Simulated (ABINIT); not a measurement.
## VH2: hubbard response calculation (part 1 of 4)

System: VH2 (Fm-3m, 3 atoms in the cell).
Method: Kohn-Sham DFT of a periodic cell, LDA, DFT+U, JTH PAW LDA v2.0, spin-polarised (ABINIT 10.8.3).

The structure derives from an entry of the Crystallography Open Database.

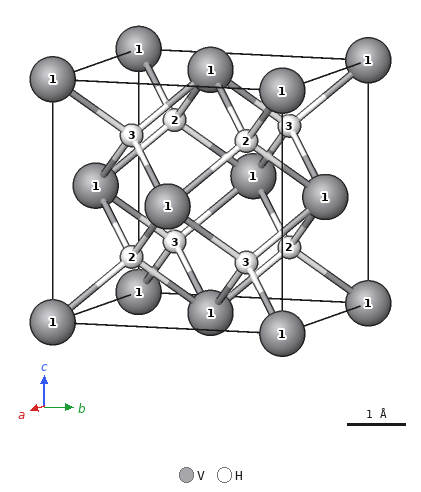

*The structure as given in the input (ball-and-stick view of the cell 4 times as large as that of the calculation, set on its symmetry axes, seen slightly off an axis; atoms are numbered from 1 in the order of the input). An atom can appear more than once, as a periodic image.*

Near neighbours in the periodic cell (some may lie outside the picture): V has 8 H at 1.85 Å; H has 4 V at 1.85 Å.

### The input
```
# Datasets
ndtset 3

# Pseudopotentials
pp_dirpath "./"
pseudos "V.LDA_PW-JTH.xml, H.LDA_PW-JTH.xml"

# Structure
structure "poscar:POSCAR"
natom 3

# Plane-wave basis
ecut 517.016339 eV
pawecutdg 38.0

# k points
kptopt 2
ngkpt 6 6 6
nshiftk 1
shiftk 0.0 0.0 0.0

# Exchange and correlation
ixc 7

# Bands and occupations
nband 12
occopt 3
tsmear 0.00183747

# Spin
nsppol 2
spinat
     0.0000000000     0.0000000000     2.0000000000
     0.0000000000     0.0000000000     0.0000000000
     0.0000000000     0.0000000000     0.0000000000
nsym 1

# DFT+U
usepawu 1
lpawu 2 -1
upawu 4.0 0.0 eV
jpawu 0.0 0.0 eV
dmatpuopt 3

# SCF cycle
nstep 120
tolvrs 1.0e-9

# Output
prteig 0
prtebands 0
prtden 0
prtwf 0

# Linear response
irdwfk 1
macro_uj 1
pawujat 1
pawujv1 -0.1 eV
pawujv2 0.05 eV
pawujv3 0.1 eV
```

### File POSCAR
```
VH2
1.0
    0.0000000000      2.1355000000      2.1355000000
    2.1355000000      0.0000000000      2.1355000000
    2.1355000000      2.1355000000      0.0000000000
V H
1 2
Direct
    0.0000000000      0.0000000000      0.0000000000  V
    0.7500000000      0.7500000000      0.7500000000  H
    0.2500000000      0.2500000000      0.2500000000  H
```

### File gs.abi
```
# Pseudopotentials
pp_dirpath "./"
pseudos "V.LDA_PW-JTH.xml, H.LDA_PW-JTH.xml"

# Structure
structure "poscar:POSCAR"
natom 3

# Plane-wave basis
ecut 517.016339 eV
pawecutdg 38.0

# k points
kptopt 2
ngkpt 6 6 6
nshiftk 1
shiftk 0.0 0.0 0.0

# Exchange and correlation
ixc 7

# Bands and occupations
nband 12
occopt 3
tsmear 0.00183747

# Spin
nsppol 2
spinat
     0.0000000000     0.0000000000     2.0000000000
     0.0000000000     0.0000000000     0.0000000000
     0.0000000000     0.0000000000     0.0000000000
nsym 1

# DFT+U
usepawu 1
lpawu 2 -1
upawu 4.0 0.0 eV
jpawu 0.0 0.0 eV
dmatpuopt 3

# SCF cycle
nstep 120
tolvrs 1.0e-9

# Output
prteig 0
prtebands 0
prtden 0
```

Hardware: 1 thread of Intel Xeon @ 3.00GHz (Skylake/Cascade Lake), 32 GiB of memory available, shared host.

Launch command:
```bash
abinit gs.abi > log 2>&1
ln -s gso_WFK runi_DS1_WFK
ln -s gso_WFK runi_DS2_WFK
ln -s gso_WFK runi_DS3_WFK
abinit run.abi > log 2>&1
lruj runo_DS1_LRUJ.nc runo_DS2_LRUJ.nc runo_DS3_LRUJ.nc > lruj.log 2>&1
```

### Log
```
.Version 10.8.3 of ABINIT
 DATASET    1 : space group P1 (#  1); Bravais aP (primitive triclinic)
================================================================================
 Values of the parameters that define the memory need for DATASET  1.
     intxc =       0    ionmov =       0      iscf =      17    lmnmax =      18
     lnmax =       6     mgfft =      24  mpssoang =       3    mqgrid =    3001
     natom =       3  nloc_mem =       2    nspden =       2   nspinor =       1
    nsppol =       2      nsym =       1    n1xccc =       1    ntypat =       2
    occopt =       3   xclevel =       1
       mpw =         528          nfft =       13824          nkpt =         112
 PAW method is used; the additional fine FFT grid is defined by:
   mgfftf=        32    nfftf =     32768
================================================================================
================================================================================

 DATASET    2 : space group P1 (#  1); Bravais aP (primitive triclinic)
================================================================================
 Values of the parameters that define the memory need for DATASET  2.
     intxc =       0    ionmov =       0      iscf =      17    lmnmax =      18
     lnmax =       6     mgfft =      24  mpssoang =       3    mqgrid =    3001
     natom =       3  nloc_mem =       2    nspden =       2   nspinor =       1
    nsppol =       2      nsym =       1    n1xccc =       1    ntypat =       2
    occopt =       3   xclevel =       1
       mpw =         528          nfft =       13824          nkpt =         112
 PAW method is used; the additional fine FFT grid is defined by:
   mgfftf=        32    nfftf =     32768
================================================================================
================================================================================

 DATASET    3 : space group P1 (#  1); Bravais aP (primitive triclinic)
================================================================================
 Values of the parameters that define the memory need for DATASET  3.
     intxc =       0    ionmov =       0      iscf =      17    lmnmax =      18
     lnmax =       6     mgfft =      24  mpssoang =       3    mqgrid =    3001
     natom =       3  nloc_mem =       2    nspden =       2   nspinor =       1
    nsppol =       2      nsym =       1    n1xccc =       1    ntypat =       2
    occopt =       3   xclevel =       1
       mpw =         528          nfft =       13824          nkpt =         112
 PAW method is used; the additional fine FFT grid is defined by:
   mgfftf=        32    nfftf =     32768
================================================================================
================================================================================

--------------------------------------------------------------------------------
------------- Echo of variables that govern the present computation ------------
--------------------------------------------------------------------------------
 -outvars: echo values of preprocessed input variables --------
            acell      1.0000000000E+00  1.0000000000E+00  1.0000000000E+00 Bohr
              amu      5.09415000E+01  1.00794000E+00
         atvshift1      -0.00367   -0.00367   -0.00367   -0.00367   -0.00367
                        -0.00367   -0.00367   -0.00367   -0.00367   -0.00367
                         0.00000    0.00000    0.00000    0.00000    0.00000
                         0.00000    0.00000    0.00000    0.00000    0.00000
                         0.00000    0.00000    0.00000    0.00000    0.00000
                         0.00000    0.00000    0.00000    0.00000    0.00000
         atvshift2       0.00184    0.00184    0.00184    0.00184    0.00184
                         0.00184    0.00184    0.00184    0.00184    0.00184
                         0.00000    0.00000    0.00000    0.00000    0.00000
                         0.00000    0.00000    0.00000    0.00000    0.00000
                         0.00000    0.00000    0.00000    0.00000    0.00000
                         0.00000    0.00000    0.00000    0.00000    0.00000
         atvshift3       0.00367    0.00367    0.00367    0.00367    0.00367
                         0.00367    0.00367    0.00367    0.00367    0.00367
                         0.00000    0.00000    0.00000    0.00000    0.00000
                         0.00000    0.00000    0.00000    0.00000    0.00000
                         0.00000    0.00000    0.00000    0.00000    0.00000
                         0.00000    0.00000    0.00000    0.00000    0.00000
           diemix      4.50000000E-01
        dmatpuopt           3
             ecut      1.90000000E+01 Hartree
           irdwfk           1
                       outvar_i_n : Printing only first  50 k-points.
              ixc           7
           jdtset        1    2    3
                       outvar_i_n : Printing only first  50 k-points.
           kptopt           2
         kptrlatt        6    0    0      0    6    0      0    0    6
          kptrlen      3.42424390E+01
            lpawu           2      -1
         macro_uj        1
            natom           3
            nband          12
        natvshift        5
           ndtset           3
            ngfft          24      24      24
          ngfftdg          32      32      32
             nkpt         112
           nspden           2
           nsppol           2
            nstep         120
             nsym           1
           ntypat           2
                       prtocc : prtvol=0, do not print more k-points.
                       1.000000  1.000000  1.000000  1.000000  1.000000  1.000000
                       1.000000  1.000000  0.000000  0.000000  0.000000  0.000000
                       1.000000  1.000000  1.000000  1.000000  1.000000  1.000000
                       1.000000  1.000000  0.000000  0.000000  0.000000  0.000000
                       1.000000  1.000000  1.000000  1.000000  1.000000  1.000000
                       1.000000  1.000000  0.000000  0.000000  0.000000  0.000000
                       1.000000  1.000000  1.000000  1.000000  1.000000  1.000000
                       1.000000  1.000000  0.000000  0.000000  0.000000  0.000000
                       1.000000  1.000000  1.000000  1.000000  1.000000  1.000000
                       1.000000  1.000000  0.000000  0.000000  0.000000  0.000000
                       1.000000  1.000000  1.000000  1.000000  1.000000  1.000000
                       1.000000  1.000000  0.000000  0.000000  0.000000  0.000000
                       1.000000  1.000000  1.000000  1.000000  1.000000  1.000000
                       1.000000  1.000000  0.000000  0.000000  0.000000  0.000000
                       1.000000  1.000000  1.000000  1.000000  1.000000  1.000000
                       1.000000  1.000000  0.000000  0.000000  0.000000  0.000000
                       1.000000  1.000000  1.000000  1.000000  1.000000  1.000000
                       1.000000  1.000000  0.000000  0.000000  0.000000  0.000000
                       1.000000  1.000000  1.000000  1.000000  1.000000  1.000000
                       1.000000  1.000000  0.000000  0.000000  0.000000  0.000000
                       1.000000  1.000000  1.000000  1.000000  1.000000  1.000000
                       1.000000  1.000000  0.000000  0.000000  0.000000  0.000000
                       1.000000  1.000000  1.000000  1.000000  1.000000  1.000000
                       1.000000  1.000000  0.000000  0.000000  0.000000  0.000000
                       1.000000  1.000000  1.000000  1.000000  1.000000  1.000000
                       1.000000  1.000000  0.000000  0.000000  0.000000  0.000000
                       1.000000  1.000000  1.000000  1.000000  1.000000  1.000000
                       1.000000  1.000000  0.000000  0.000000  0.000000  0.000000
                       1.000000  1.000000  1.000000  1.000000  1.000000  1.000000
                       1.000000  1.000000  0.000000  0.000000  0.000000  0.000000
                       1.000000  1.000000  1.000000  1.000000  1.000000  1.000000
                       1.000000  1.000000  0.000000  0.000000  0.000000  0.000000
                       1.000000  1.000000  1.000000  1.000000  1.000000  1.000000
                       1.000000  1.000000  0.000000  0.000000  0.000000  0.000000
                       1.000000  1.000000  1.000000  1.000000  1.000000  1.000000
                       1.000000  1.000000  0.000000  0.000000  0.000000  0.000000
                       1.000000  1.000000  1.000000  1.000000  1.000000  1.000000
                       1.000000  1.000000  0.000000  0.000000  0.000000  0.000000
                       1.000000  1.000000  1.000000  1.000000  1.000000  1.000000
                       1.000000  1.000000  0.000000  0.000000  0.000000  0.000000
                       1.000000  1.000000  1.000000  1.000000  1.000000  1.000000
                       1.000000  1.000000  0.000000  0.000000  0.000000  0.000000
                       1.000000  1.000000  1.000000  1.000000  1.000000  1.000000
                       1.000000  1.000000  0.000000  0.000000  0.000000  0.000000
                       1.000000  1.000000  1.000000  1.000000  1.000000  1.000000
                       1.000000  1.000000  0.000000  0.000000  0.000000  0.000000
                       1.000000  1.000000  1.000000  1.000000  1.000000  1.000000
                       1.000000  1.000000  0.000000  0.000000  0.000000  0.000000
                       1.000000  1.000000  1.000000  1.000000  1.000000  1.000000
                       1.000000  1.000000  0.000000  0.000000  0.000000  0.000000
                       1.000000  1.000000  1.000000  1.000000  1.000000  1.000000
                       1.000000  1.000000  0.000000  0.000000  0.000000  0.000000
                       1.000000  1.000000  1.000000  1.000000  1.000000  1.000000
                       1.000000  1.000000  0.000000  0.000000  0.000000  0.000000
                       1.000000  1.000000  1.000000  1.000000  1.000000  1.000000
                       1.000000  1.000000  0.000000  0.000000  0.000000  0.000000
                       1.000000  1.000000  1.000000  1.000000  1.000000  1.000000
                       1.000000  1.000000  0.000000  0.000000  0.000000  0.000000
                       1.000000  1.000000  1.000000  1.000000  1.000000  1.000000
                       1.000000  1.000000  0.000000  0.000000  0.000000  0.000000
                       1.000000  1.000000  1.000000  1.000000  1.000000  1.000000
                       1.000000  1.000000  0.000000  0.000000  0.000000  0.000000
                       1.000000  1.000000  1.000000  1.000000  1.000000  1.000000
                       1.000000  1.000000  0.000000  0.000000  0.000000  0.000000
                       1.000000  1.000000  1.000000  1.000000  1.000000  1.000000
                       1.000000  1.000000  0.000000  0.000000  0.000000  0.000000
                       1.000000  1.000000  1.000000  1.000000  1.000000  1.000000
                       1.000000  1.000000  0.000000  0.000000  0.000000  0.000000
                       1.000000  1.000000  1.000000  1.000000  1.000000  1.000000
                       1.000000  1.000000  0.000000  0.000000  0.000000  0.000000
                       1.000000  1.000000  1.000000  1.000000  1.000000  1.000000
                       1.000000  1.000000  0.000000  0.000000  0.000000  0.000000
                       1.000000  1.000000  1.000000  1.000000  1.000000  1.000000
                       1.000000  1.000000  0.000000  0.000000  0.000000  0.000000
                       1.000000  1.000000  1.000000  1.000000  1.000000  1.000000
                       1.000000  1.000000  0.000000  0.000000  0.000000  0.000000
                       1.000000  1.000000  1.000000  1.000000  1.000000  1.000000
                       1.000000  1.000000  0.000000  0.000000  0.000000  0.000000
                       1.000000  1.000000  1.000000  1.000000  1.000000  1.000000
                       1.000000  1.000000  0.000000  0.000000  0.000000  0.000000
                       1.000000  1.000000  1.000000  1.000000  1.000000  1.000000
                       1.000000  1.000000  0.000000  0.000000  0.000000  0.000000
                       1.000000  1.000000  1.000000  1.000000  1.000000  1.000000
                       1.000000  1.000000  0.000000  0.000000  0.000000  0.000000
                       1.000000  1.000000  1.000000  1.000000  1.000000  1.000000
                       1.000000  1.000000  0.000000  0.000000  0.000000  0.000000
                       1.000000  1.000000  1.000000  1.000000  1.000000  1.000000
                       1.000000  1.000000  0.000000  0.000000  0.000000  0.000000
                       1.000000  1.000000  1.000000  1.000000  1.000000  1.000000
                       1.000000  1.000000  0.000000  0.000000  0.000000  0.000000
                       1.000000  1.000000  1.000000  1.000000  1.000000  1.000000
                       1.000000  1.000000  0.000000  0.000000  0.000000  0.000000
                       1.000000  1.000000  1.000000  1.000000  1.000000  1.000000
                       1.000000  1.000000  0.000000  0.000000  0.000000  0.000000
                       1.000000  1.000000  1.000000  1.000000  1.000000  1.000000
                       1.000000  1.000000  0.000000  0.000000  0.000000  0.000000
                       1.000000  1.000000  1.000000  1.000000  1.000000  1.000000
                       1.000000  1.000000  0.000000  0.000000  0.000000  0.000000
                       1.000000  1.000000  1.000000  1.000000  1.000000  1.000000
                       1.000000  1.000000  0.000000  0.000000  0.000000  0.000000
                       prtocc : prtvol=0, do not print more k-points.
           occopt           3
        pawecutdg      3.80000000E+01 Hartree
           pawujv1    -3.6749322176E-03 Hartree
           pawujv2     1.8374661088E-03 Hartree
           pawujv3     3.6749322176E-03 Hartree
           prtden           0
        prtebands           0
           prteig           0
            prtwf           0
            rprim      0.0000000000E+00  4.0355101419E+00  4.0355101419E+00
                       4.0355101419E+00  0.0000000000E+00  4.0355101419E+00
                       4.0355101419E+00  4.0355101419E+00  0.0000000000E+00
          spgroup           1
           spinat      0.0000000000E+00  0.0000000000E+00  2.0000000000E+00
                       0.0000000000E+00  0.0000000000E+00  0.0000000000E+00
                       0.0000000000E+00  0.0000000000E+00  0.0000000000E+00
           tolvrs      1.00000000E-09
           tsmear      1.83747000E-03 Hartree
            typat      1  2  2
            upawu      1.46997289E-01  0.00000000E+00 Hartree
          usepawu           1
           useylm           1
                       outvars : Printing only first  50 k-points.
           xangst      0.0000000000E+00  0.0000000000E+00  0.0000000000E+00
                       3.2032500000E+00  3.2032500000E+00  3.2032500000E+00
                       1.0677500000E+00  1.0677500000E+00  1.0677500000E+00
            xcart      0.0000000000E+00  0.0000000000E+00  0.0000000000E+00
                       6.0532652128E+00  6.0532652128E+00  6.0532652128E+00
                       2.0177550709E+00  2.0177550709E+00  2.0177550709E+00
             xred      0.0000000000E+00  0.0000000000E+00  0.0000000000E+00
                       7.5000000000E-01  7.5000000000E-01  7.5000000000E-01
                       2.5000000000E-01  2.5000000000E-01  2.5000000000E-01
            znucl       23.00000    1.00000

================================================================================

 chkinp: Checking input parameters for consistency, jdtset=   1.

 chkinp: Checking input parameters for consistency, jdtset=   2.

 chkinp: Checking input parameters for consistency, jdtset=   3.

================================================================================
== DATASET  1 ==================================================================

--- !DatasetInfo
iteration_state: {dtset: 1, }
dimensions: {natom: 3, nkpt: 112, mband: 12, nsppol: 2, nspinor: 1, nspden: 2, mpw: 528, }
cutoff_energies: {ecut:  19.0, pawecutdg:  38.0, }
electrons: {nelect:   1.50000000E+01, charge:   0.00000000E+00, occopt:   3.00000000E+00, tsmear:   1.83747000E-03, }
meta: {optdriver: 0, ionmov: 0, optcell: 0, iscf: 17, paral_kgb: 0, }
...

 Exchange-correlation functional for the present dataset will be:
  LDA: Perdew-Wang 92 LSD fit to Ceperley-Alder data - ixc=7
  J.P.Perdew and Y.Wang, PRB 45, 13244 (1992)
```

Cost: the ABINIT run behind this (3 atoms in its input) took 2.8 min of wall time on one thread of Intel Xeon Platinum 8124M (Skylake/Cascade Lake). The machine was shared with other jobs.
